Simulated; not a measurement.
## Formation energy and levels of the interstitial B_i (void) in SiC (F-43m)

Aim: at which Fermi levels does B_i (void) in SiC (F-43m) change its charge? The model is a cell of 54 host atoms with 1 B put in.

Program: an electronic-structure code. Level of theory: place-levels on r2SCAN runs: charge-transition levels and formation energies with image-charge correction and potential alignment at the atomic sites; PAW set soft_1. Results are calculated unless marked as measured.

The experiments to compare with:

For SiC, cubic 3C zincblende (literature value), “Insight into the structural, elastic and electronic properties of a new orthorhombic 6O-SiC polytype” (2020, pmc:7200658) quotes earlier work: band gap (indirect gap) 2.4 eV [literature value; measurement temperature and method not stated].

## Step 1: The starting structure

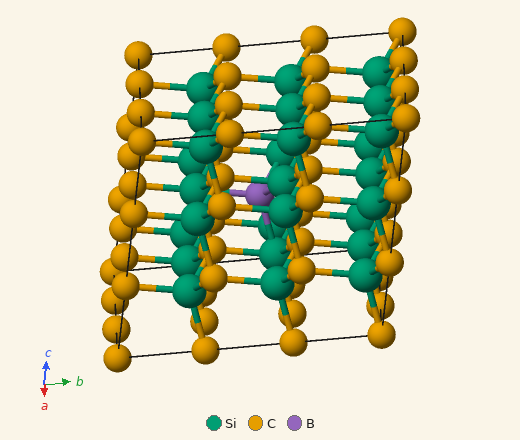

The cell as given, slightly off an axis (silicon teal, carbon orange, boron purple). Bonds to atoms that aren't drawn are left out. Some periodic images of atoms are drawn too.

The cell holds 55 atoms: 27 Si, 27 C and 1 B. Its edges and angles: a = 9.242 Å, b = 9.242 Å, c = 9.242 Å, α = 60.0°, β = 60.0°, γ = 60.0°. It derives from SiC (space group F-43m). Nearest the centre at fractional (0.250, 0.250, 0.917): B55 at 0.00 Å, Si25 at 1.89 Å, Si7 at 1.89 Å, Si19 at 1.89 Å, Si29 at 1.89 Å, C20 at 2.18 Å, C8 at 2.18 Å, C2 at 2.18 Å.

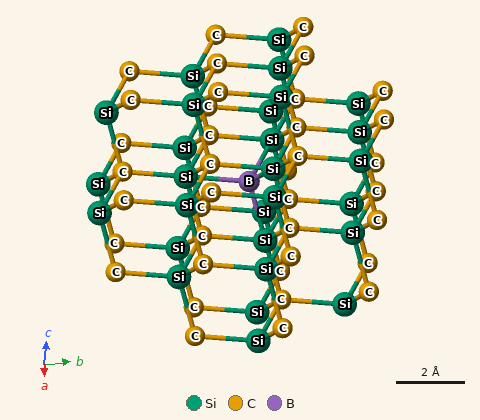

The atoms within 5 Å of the centre.

Screening for the image-charge correction: ε∞ = 7.06, ε0 = 10.43, computed on the host (DFPT, PBEsol, on the r2SCAN cell), and a cell off the functional's own equilibrium shifts the ionic part.

The cell's shortest repeat is 9.2 Å.

## Step 2: What was run first

Levels follow from differences of total energies between charge states, each relaxed by itself.

Each atom starts 0.05 Å or so off its site in a random direction: a symmetric start keeps its symmetry, and would miss off-centre moves and Jahn–Teller distortions. Forces are taken on a 2×2×2 shifted mesh. The cell holds 1 electron more than the neutral one, with a uniform background that keeps it neutral on the whole.

The sampling was tested on the host first: at the k-points planned (1x1x1 shifted 0.25 0.25 0.25) its energy lies 0.119 eV an atom from the dense-mesh value, so the final energies take a denser sampling.

One state's input; the others differ in charge, spin, start and seed, and in occupations where the table says so.

Contents of qm1.relax/input.yaml:

```yaml
crystal:
  lattice:
    - [0.0, 6.53488873, 6.53488873]
    - [6.53488873, 0.0, 6.53488873]
    - [6.53488873, 6.53488873, 0.0]
  atoms:
    - { symbol: Si, position: [0.0, 0.0, 0.0] }
    - { symbol: C, position: [0.08333333, 0.08333333, 0.08333333] }
    - { symbol: Si, position: [0.0, 0.0, 0.33333333] }
[... 3 atom lines left out ...]
    - { symbol: Si, position: [0.0, 0.33333333, 0.0] }
    - { symbol: C, position: [0.08333333, 0.41666667, 0.08333333] }
    - { symbol: Si, position: [0.0, 0.33333333, 0.33333333] }
[... 2 atom lines left out ...]
    - { symbol: C, position: [0.08333333, 0.41666667, 0.75] }
    - { symbol: Si, position: [0.0, 0.66666667, 0.0] }
[... 3 atom lines left out ...]
    - { symbol: Si, position: [0.0, 0.66666667, 0.66666667] }
[... 1 atom line left out ...]
    - { symbol: Si, position: [0.33333333, 0.0, 0.0] }
    - { symbol: C, position: [0.41666667, 0.08333333, 0.08333333] }
    - { symbol: Si, position: [0.33333333, 0.0, 0.33333333] }
[... 2 atom lines left out ...]
    - { symbol: C, position: [0.41666667, 0.08333333, 0.75] }
    - { symbol: Si, position: [0.33333333, 0.33333333, 0.0] }
[... 3 atom lines left out ...]
    - { symbol: Si, position: [0.33333333, 0.33333333, 0.66666667] }
    - { symbol: C, position: [0.41666667, 0.41666667, 0.75] }
[... 4 atom lines left out ...]
    - { symbol: Si, position: [0.33333333, 0.66666667, 0.66666667] }
[... 1 atom line left out ...]
    - { symbol: Si, position: [0.66666667, 0.0, 0.0] }
[... 3 atom lines left out ...]
    - { symbol: Si, position: [0.66666667, 0.0, 0.66666667] }
[... 5 atom lines left out ...]
    - { symbol: Si, position: [0.66666667, 0.33333333, 0.66666667] }
[... 7 atom lines left out ...]
    - { symbol: B, position: [0.25, 0.25, 0.916667] }
  host:
    repeats: [3, 3, 3]
    atoms:
      - { symbol: Si, position: [0.0, 0.0, 0.0] }
      - { symbol: C, position: [0.25, 0.25, 0.25] }
total_charge: -1
basis:
  ecutwfc: 500
  xc_grid: 2
hamiltonian:
  xc: r2scan
  pseudopotentials: { kind: paw, paw: { folder: soft_1 } }
kpoints:
  mp_grid: { grid: [2, 2, 2], shift: [0.5, 0.5, 0.5] }
scf:
  occupations: { method: fixed }
  max_iter: 60
output:
  forces: true
  charged_corrections:
    epsilon: 7.06
    static_epsilon: 10.43
    defect_position: [0.25, 0.25, 0.916667]
relax:
  f_tol: 0.02
  max_steps: 80
  random_displacement: { amplitude: 0.05, seed: 3422 }
checkpoint:
  write: "../qm1.relax.run"
  compress: false
  write_wavefunctions: true
  write_every: 100000
```

Run with:

```bash
dft run input.yaml --threads 4 --pin off --max-ram 7536MiB --backend cpu --events-out ev --progress --plain --runs-dir out
```

The run of this state that the levels use, under r2SCAN:

Contents of qm1.point/input.yaml:

```yaml
crystal:
  checkpoint: "../qm1.relax.run"
  host: checkpoint
total_charge: -1
basis:
  ecutwfc: 500
  xc_grid: 2
hamiltonian:
  xc: r2scan
  pseudopotentials: { kind: paw, paw: { folder: soft_1 } }
kpoints:
  mp_grid: { grid: [2, 2, 2], shift: [0.5, 0.5, 0.5] }
scf:
  occupations: { method: fixed }
  max_iter: 60
output:
  forces: true
  eigenvalues: true
  charged_corrections:
    epsilon: 7.06
    static_epsilon: 10.43
    defect_position: [0.25, 0.25, 0.916667]
  eigenstates: { localisation: true }
  populations: true
  band_densities: [{ bands: [v1, v1] }, { bands: [c1, c1] }]
  write_density: true
  write_potential: true
  volumetric_format: npy
checkpoint:
  read: "../qm1.relax.run"
  write: "../qm1.point.run"
  compress: false
  write_wavefunctions: false
  write_every: 100000
```

Relaxations under r2SCAN at a 2×2×2 shifted mesh; times on 4 threads of Arm Neoverse V1, shared host:

```csv
charge,moment (μB),occupations,outcome,steps,largest displacement against the far atoms (Å),time
−1,0,fixed,converged,16,0.92,5.6 min
0,1,fixed,converged,13,1.07,13 min
+1,0,fixed,converged,10,1.07,3.7 min
+2,1,fixed,converged,8,0.55,7.6 min
−1,2,fixed,converged,21,1.21,20 min
+1,2,fixed,converged,16,1.22,16 min
```

Single points under r2SCAN at a 2×2×2 shifted mesh; times on 4 threads of Arm Neoverse V1, shared host:

```csv
charge,moment (μB),occupations,outcome,time
−1,0,fixed,converged,29 s
0,1,fixed,converged,56 s
+1,0,fixed,converged,36 s
+2,1,fixed,converged,64 s
−1,2,fixed,converged,62 s
+1,2,fixed,converged,62 s
```

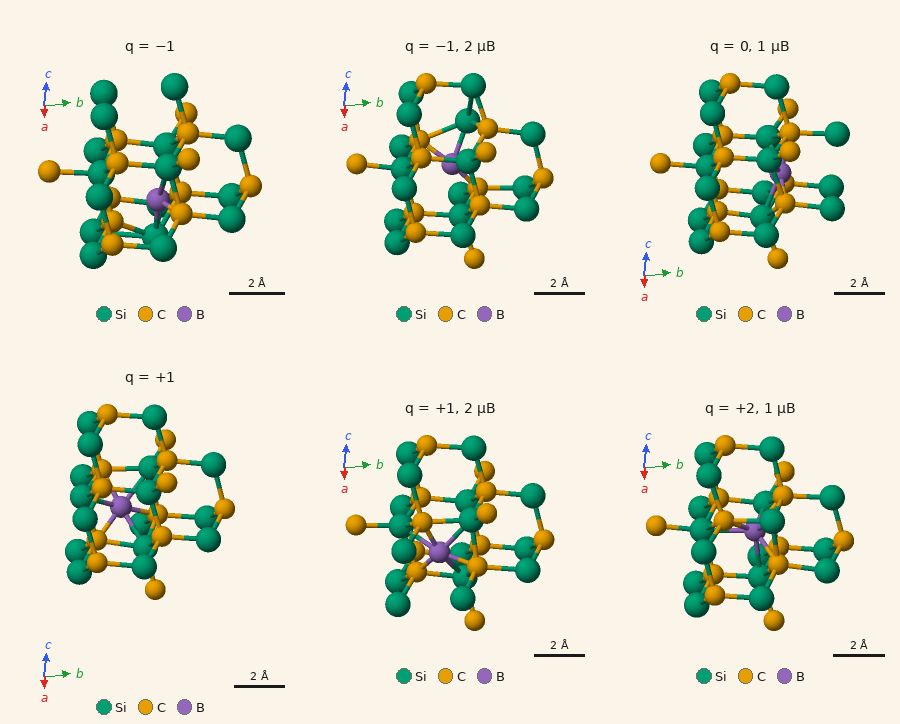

The structures near the centre after relaxation with r2SCAN, by charge.

Distances (Å) from B55 to the nearest atoms after relaxation with r2SCAN:

```
charge  moment (μB)      1.       2.       3.       4.       5.       6.
    −1            0  C 1.60  Si 1.89   C 1.91   C 1.91  Si 2.13  Si 2.31
    −1            2  C 1.54   C 1.63  Si 1.85  Si 2.21  Si 2.33   C 2.59
     0            1  C 1.69   C 1.70   C 1.71  Si 1.98  Si 1.98  Si 1.98
    +1            0  C 1.70   C 1.70   C 1.70  Si 1.98  Si 1.98  Si 1.98
    +1            2  C 1.67   C 1.67   C 1.67  Si 2.04  Si 2.04  Si 2.04
    +2            1  C 1.78   C 1.78   C 1.78  Si 1.81  Si 2.16  Si 2.16
```

## Step 3: place-levels, r2SCAN

A charged cell interacts with its images and the background, and its potential has another zero than the host's. place-levels removes the first by a point-charge model, screened by the static dielectric constant since the ions have relaxed around the charge, and the second by comparing potentials at atoms far from the defect.

The host is a run of the defect-free crystal in the same cutoffs, grids and k-points, so that basis and sampling errors cancel in part in the differences. The host is run in a cell of 2 atoms on a matching mesh. Its band edges are searched through the zone by a band path, so the gap is smaller than, or equal to, that on the mesh. Chemical potentials are energies per atom of B (alpha-rhombohedral (B12)), run with the same functional and cutoff.

Contents of levels.point.yaml:

```yaml
host:
  run: host.point.run
states: [qm1.point.run, q0_M1.point.run, qp1.point.run, qp2_M1.point.run, qm1_M2.point.run, qp1_M2.point.run]
geometry_from:
  qm1.point.run: qm1.relax.run
  q0_M1.point.run: q0_M1.relax.run
  qp1.point.run: qp1.relax.run
  qp2_M1.point.run: qp2_M1.relax.run
  qm1_M2.point.run: qm1_M2.relax.run
  qp1_M2.point.run: qp1_M2.relax.run
  host.point.run: host.relax.run
chemical_potentials:
  B:
    energy: -156.554104
    dataset: <sha256 of the dataset>
epsilon: 7.06
static_epsilon: 10.43
vertical:
  - { from: qm1.point.run, to: qm1.point_neutral.run }
  - { from: qp1.point.run, to: qp1.point_neutral.run }
  - { from: qp2_M1.point.run, to: qp2_M1.point_neutral.run }
  - { from: qm1_M2.point.run, to: qm1_M2.point_neutral.run }
  - { from: qp1_M2.point.run, to: qp1_M2.point_neutral.run }
```

Run with:

```bash
dft place-levels levels.point.yaml -- --threads 4 --pin off --max-ram 7536MiB
```

Numbers of over 12 decimals in the logs are rounded to 6 here.

The log of the run:

```text
[... repeated set-up lines and file paths are left out, and long positions are rounded to six places ...]
(+2/+1) 0.477 eV beneath the valence edge, in the valence band
(+1/0) 1.710 eV above the valence edge (+1.812 eV without the band-filling correction), 0.000 eV under the conduction edge
(0/-1) 2.159 eV above the valence edge (+2.057 eV without the band-filling correction), in the conduction band
formation energy of charge +2: +5.644 eV with the Fermi level at the valence edge
formation energy of charge +1: +5.167 eV with the Fermi level at the valence edge
formation energy of charge 0: +6.877 eV with the Fermi level at the valence edge
formation energy of charge -1: +9.036 eV with the Fermi level at the valence edge
vertical -1 to 0: no energy, since no alignment is typed
  the change from vertical[0].from (qm1.point.run) to vertical[0].to (qm1.point_neutral.run): by its potential at epsilon 7.06 it stands at 0.282 0.281 0.661, with an rms radius of about 2.5 Å (1.4 1.4 1.7 Å across the planes of the cell's vectors); [...]
vertical +1 to 0: no energy, since no alignment is typed
[...]
of vertical[0].to (qm1.point_neutral.run): stability_check_not_made
  of vertical[1].from (qp1.point.run): it parts from the run at its places by a charge that spreads by about 2.6 Å along one vector (1.3 Å or more is wide), by its potential at epsilon 7.06, taken for that of held ions (one typed too small widens it), where [...]
  of vertical[1].to (qp1.point_neutral.run): stability_check_not_made
  of vertical[2].from (qp2_M1.point.run): stability_check_not_made; [...]
  of vertical[2].to (qp2_M1.point_neutral.run): stability_check_not_made
  of vertical[3].from (qm1_M2.point.run): its displacements don't fall off away from the defect: farther atoms stand 0.019 Å off the host's places. [...]
  of vertical[3].to (qm1_M2.point_neutral.run): its displacements don't fall off away from the defect: farther atoms stand 0.019 Å off the host's places. [...]
  of vertical[4].from (qp1_M2.point.run): its displacements don't fall off away from the defect: farther atoms stand 0.014 Å off the host's places. [...]
  of vertical[4].to (qp1_M2.point_neutral.run): its displacements don't fall off away from the defect: farther atoms stand 0.014 Å off the host's places. [...]
```

The job ended after 0.89 s (4 threads of Arm Neoverse V1, shared host).

Levels between the charges placed, in eV above the valence top:

```
        gap (eV)  (+2/+1)  (+1/0)  (0/−1)
r2SCAN      1.71    -0.48    1.71    2.16
```

Corrections by state:

```csv
charge,moment (μB),image terms and alignment (eV),band filling (eV),ε used,"over the lowest of its charge, as the program ranks them, band filling apart (eV)"
+2,1.0,1.572,-,10.43,0.000
+1,0.0,0.720,-,10.43,0.000
0,1.0,0.000,-0.102,-,0.000
−1,0.0,0.028,-,10.43,0.000
+1,2.0,0.764,-,10.43,0.575
−1,2.0,0.029,-,10.43,0.557
```

The charged structures listed were also run neutral, and place-levels reads from each pair, by the potential or the spins, how wide the charge is by which they differ; that can be the carrier of either run.

| charge | rms radius (Å) | spread where it is widest against the cell (Å) | wide from (Å) | reading |
| --- | --- | --- | --- | --- |
| +2 | 3.1 | 1.78 | 1.31 | wide |
| +1 | 4.5 | 2.64 | 1.31 | wide |
| −1 | 2.5 | 1.66 | 1.31 | wide |

The neutral runs of these pairs need not share the spin of the lowest neutral state, and very wide values only mean spread over the cell.

From the program's caveats on the states, each cut to its opening words:

- charge +2 (1 μB): it parts from the run at its places by a charge that spreads by about 1.8 Å along one vector (1.3 Å or more is wide), by its potential at epsilon 7.06, taken [...]
- charge +2 (1 μB): its alignment with the host at atomic sites is doubtful: the mean over the far sites moves by -0.0988 eV from their farther parts to their nearer, more than [...]
- charge +2 (1 μB): the far atoms show a dipole or second moment of the defect's charge, for which the correction takes or leaves out 0.374 eV: further moments aren't read, and [...]
- charge +2 (1 μB), 0 (1 μB), +1 (2 μB), −1 (2 μB): flagged: stability check not made
- charge +1: it parts from the run at its places by a charge that spreads by about 2.6 Å along one vector (1.3 Å or more is wide), by its potential at epsilon 7.06, taken [...]
- charge +1: the far atoms show a dipole or second moment of the defect's charge, for which the correction takes or leaves out 0.327 eV: further moments aren't read, and [...]
- charge 0 (1 μB): a band-filling correction moves a carrier to the host's band edge, which changes its energy by -0.102 eV
- charge 0 (1 μB): the far atoms show a dipole or second moment of the defect's charge, for which the correction takes or leaves out 0.266 eV: further moments aren't read, and [...]
- charge −1: it parts from the run at its places by a charge that spreads by about 1.7 Å along one vector (1.3 Å or more is wide), by its potential at epsilon 7.06, taken [...]
- charge +1 (2 μB): it parts from the run at its places by a charge that spreads by about 1.9 Å along one vector (1.3 Å or more is wide), by the spins about the atoms, where the [...]
- charge +1 (2 μB): its alignment with the host at atomic sites is doubtful: the mean over the far sites moves by -0.0520 eV from their farther parts to their nearer, more than [...]
- charge +1 (2 μB): the far atoms show a dipole or second moment of the defect's charge, for which the correction takes or leaves out 0.349 eV: further moments aren't read, and [...]
- charge +1 (2 μB): its displacements don't fall off away from the defect: farther atoms stand 0.014 Å off the host's places
- charge +1 (2 μB): its moments are held at its close (magnetization.spin_locking), by a field of 0.182 eV a Bohr magneton, and its energy and levels are of the state that this [...]

The host's formation energy from the elements is -0.356 eV per atom; it sets how far the chemical potentials can move.

Limit set by the element alone; other compounds of these elements are not counted. Chemical potentials from the elements' reference states: C 0.00 eV, Si -0.71 eV, B 0.00 eV. Formation energies (C-rich), with the Fermi level at the valence top and at the conduction bottom (gap 1.71 eV):

| charge | at valence top (eV) | at conduction bottom (eV) | correction included (eV) |
| --- | --- | --- | --- |
| +2 | 5.64 | 9.06 | 1.57 |
| +1 | 5.17 | 6.88 | 0.72 |
| 0 | 6.88 | 6.88 | -0.10 |
| −1 | 9.04 | 7.33 | 0.03 |

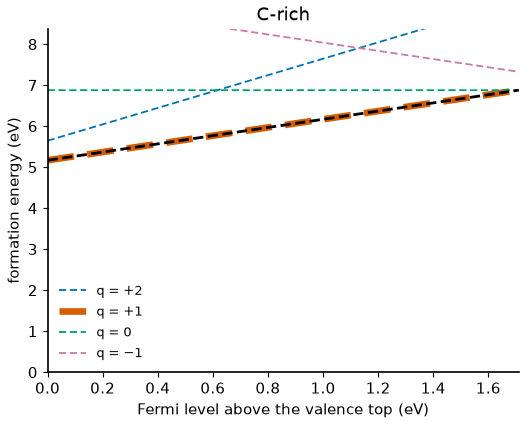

Formation energy against Fermi level; the thick line follows the lowest charge state.

Limit set by the element alone; other compounds of these elements are not counted. Chemical potentials from the elements' reference states: Si 0.00 eV, C -0.71 eV, B 0.00 eV. Formation energies (Si-rich), with the Fermi level at the valence top and at the conduction bottom (gap 1.71 eV):

| charge | at valence top (eV) | at conduction bottom (eV) | correction included (eV) |
| --- | --- | --- | --- |
| +2 | 5.64 | 9.06 | 1.57 |
| +1 | 5.17 | 6.88 | 0.72 |
| 0 | 6.88 | 6.88 | -0.10 |
| −1 | 9.04 | 7.33 | 0.03 |

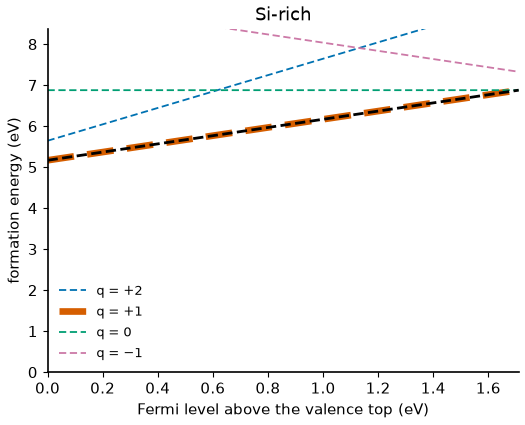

Formation energy against Fermi level; the thick line follows the lowest charge state.

## Step 4: What came out

```
gap of the host                                                          : 1.71 eV (r2SCAN)
level (plus 2/plus 1)                                                    : 0.48 eV below the valence top
level (plus 1/0)                                                         : 1.71 eV above the valence top, at the conduction bottom (1.81 eV above the valence top without the band-filling term)
level (0/minus 1)                                                        : 2.16 eV above the valence top, past the conduction bottom (2.06 eV above the valence top without the band-filling term)
lowest of the charges placed, just above the valence top (0.02 eV)       : +1
lowest of the charges placed, just below the conduction bottom (0.02 eV) : +1
lowest formation energy at mid-gap of the charges run, C-rich            : 6.02 eV
lowest formation energy at mid-gap of the charges run, Si-rich           : 6.02 eV
```

Of the charges placed (−1, 0, +1 and +2), +1 is the lowest from 0.02 eV above the valence top to 0.02 eV below the conduction bottom, a gap of 1.71 eV. States placed: +2 at 1 μB; +1 at 0 μB and 2 μB; 0 at 1 μB; −1 at 0 μB and 2 μB. Other spin states or structures, where not listed, weren't placed. The program finds carriers beyond a band edge of the host and adds a band-filling term at charge 0 (-0.10 eV); steps to such a charge show no bound level, and a defect level inside a band would be read the same way. Corrections reach 1.6 eV, so the cell is small for these charges and their levels are rough. At charge −1, 0 and +1 the atom put in ends up to 1.2 Å from its starting place, so the name tells the start alone and the levels can join different sites. B is taken at its element; compounds, which aren't counted here, bound the chemical potentials and would shift these formation energies. The program doubts the alignment of potentials for at least one state, a sign that the cell is small. Limits: r2SCAN makes the gap too small and tends to spread out bound carriers.

Computed beside measured:

| quantity | measured | r2SCAN |
| --- | --- | --- |
| band gap (least gap of the host) (eV) | 2.4 | 1.71 (-0.69 eV) |

Measured values from pmc:7200658 (2020).

**Verdict.** The band gap is off by -0.69 eV: a clear miss. Local and semilocal functionals usually give gaps below the measured ones. Zero-point and thermal motion shift the measured gap.

[Logs are printed without paths, hosts, clocks, repeated set-up lines and the standing remarks that a program may print on its own settings, such as how far it seeks lower states.]

[Hosts, paths, dates, database ids (printed as entryN), source tags and the programs' standing remarks are cut or masked in the printed files.]

[Where a table of states has a column of steps, it counts the stored structures, which are thinned; the runs took as many ionic steps or more.]

[A defect's name tells the site on which it was built; relaxed atoms can leave that site.]

[For some hosts the program warned that the k-mesh of the response run may be too coarse for force constants and the static dielectric constant; such warnings are not shown here.]
